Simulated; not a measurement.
# Mg2Pd: the equilibrium cell

The task: find the equilibrium cell of Mg2Pd, and whether it has a gap.

Computed with an electronic-structure code (DFT r2SCAN, scalar-relativistic, plane waves, PAW, unless a step's input says otherwise).

## 1. The starting structure

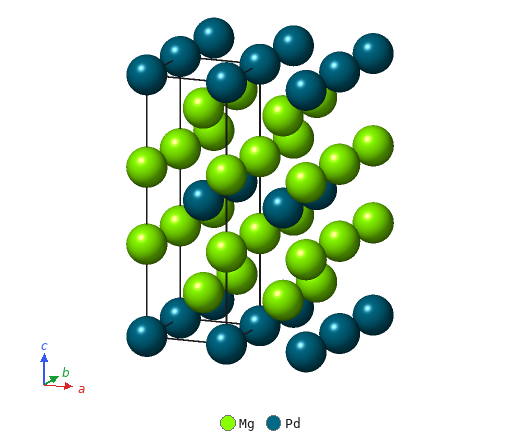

The starting structure, seen slightly off an axis (magnesium green, palladium blue). 2×2×1 cells are drawn. Atoms on the faces are drawn again on the opposite ones. The cell drawn here is the conventional one.

Coordinates:

```xyz
3
Lattice="-1.6200 1.6200 5.0401 1.6200 -1.6200 5.0401 1.6200 1.6200 -5.0401" Properties=species:S:1:pos:R:3 pbc="T T T"
Mg    0.0000    0.0000    6.5241
Mg    0.0000    0.0000    3.5561
Pd    0.0000    0.0000    0.0000
```

The structure comes from the Materials Project (structure only).

## 2. Probe: one point at the start

The input, input.yaml:

```yaml
crystal:
  lattice:
    - [-1.6200259, 1.6200259, 5.04011328]
    - [1.6200259, -1.6200259, 5.04011328]
    - [1.6200259, 1.6200259, -5.04011328]
  atoms:
    - { symbol: Mg, position: [0.64721661, 0.64721661, 0.0] }
    - { symbol: Mg, position: [0.35278339, 0.35278339, 0.0] }
    - { symbol: Pd, position: [0.0, 0.0, 0.0] }
basis:
  ecutwfc: 500
kpoints:
  mp_grid: { grid: [8, 8, 8] }
hamiltonian:
  xc: r2scan
scf:
  occupations: { method: gaussian, width: 0.1 }
output:
  forces: true
  stress: true
  eigenvalues: true
```

The program printed:

```text
[... 37 lines left out ...]
SCF 1 converged in 8 iterations: F = -10840.092325 eV  dr2 = 2.40e-9
SCF converged after 8 iterations
Free energy (F): -10840.092325 eV
Harris-Foulkes:  -10840.092325 eV  (|F-HF|=6.15e-10)
Internal energy: -10840.084548 eV  (E = F + TS)
E sigma→0 (E₀):  -10840.088436 eV
Entropy (-TS):   -0.007777 eV (-2.592 meV/atom)
Fermi energy:    10.561583 eV
--- Per-component energies (eV) ---
  E_band       = -964.435161
  E_kinetic    = 667.539906
  E_local      = -5533.315434  (includes V_loc(G=0)·N_el)
  E_nonlocal   = 408.045729
  E_hartree    = 2108.571539
  E_xc         = -215.153670
  E_vxc        = -313.598870  (∫ρ·V_xc dr)
  E_paw        = -4364.064822  (= ΣΔE_a)
  E_vpaw       = -433.527529  (= ΣTr[D̂ρ^β])
  E_aug_tail   = 0.000105  (compensation charges beyond the density's cutoff)
  E_vtau       = 23.275929  (kinetic-family band-sum trace: ∫τ·v_τ [+ j·A + Jᵃ·Aᵃ] dr)
  E_ewald      = -3911.203398
  E_core_change = -0.504503  (= ΣΔE_core)
  E_smearing   = -0.007777  (= −TS)
  E_closure    = -0.000000  (closes the sum)
  Σ components = -10840.092325   (vs F -10840.092325, Δ=0.00e0)
--- Forces (eV/Å), atoms counted from 1 ---
  atom   1  Mg     0.00000000    -0.00000000    -0.03800042
  atom   2  Mg     0.00000000    -0.00000000     0.03800042
  atom   3  Pd     0.00000000     0.00000000     0.00000000
  max |Σ_I F_I| component: 1.39e-17 eV/Å
--- Stress (GPa, compression-positive) ---
        0.121896       0.000000       0.000000
        0.000000       0.121896       0.000000
        0.000000      -0.000000       0.625973
  P = ⅓ Tr σ = 0.2899 GPa (2.899 kbar)
--- Band table (eV; the first three rows and the last of 59) ---
  k-point 0: bands = ["-76.3407", "-67.8395", "-67.8349", "-41.2395", "-41.2304", "-41.2304", "-32.9737", "-32.9324", "-32.9301", "-32.9301", "-32.9206", "-32.9206", "2.7303", "6.1273", "6.5623", "7.8561", "7.8561", "8.2297", "9.4428", "10.9211", "17.6564", "18.6812", "18.6812"]
  k-point 1: bands = ["-76.3401", "-67.8390", "-67.8349", "-41.2385", "-41.2357", "-41.2356", "-32.9719", "-32.9368", "-32.9326", "-32.9268", "-32.9247", "-32.9223", "3.2369", "6.4290", "6.7549", "7.4581", "7.6697", "7.9826", "10.2917", "11.0937", "15.8030", "16.9766", "17.4042"]
  k-point 2: bands = ["-76.3387", "-67.8379", "-67.8349", "-41.2483", "-41.2482", "-41.2362", "-32.9680", "-32.9409", "-32.9385", "-32.9338", "-32.9263", "-32.9258", "4.6460", "6.9336", "7.0585", "7.2326", "7.3367", "7.5997", "11.8134", "11.8199", "14.0945", "14.5912", "15.8481"]
  k-point 58: bands = ["-76.3407", "-67.8381", "-67.8362", "-41.2395", "-41.2304", "-41.2304", "-32.9533", "-32.9530", "-32.9313", "-32.9313", "-32.9194", "-32.9194", "4.0231", "4.5980", "6.5409", "7.2873", "7.8872", "7.8872", "8.2312", "16.3303", "17.3270", "17.3270", "18.2140"]
```

Run time: 11 s. Hardware: 1 thread of an Arm CPU, shared host; peak memory 0.45 GiB.

The probe gives pressure 0.3 GPa, largest force 0.04 eV/Å, gap on this mesh none (metal). By this gap the next run takes a mesh of 18×18×18.

[end of part 1 of 2]
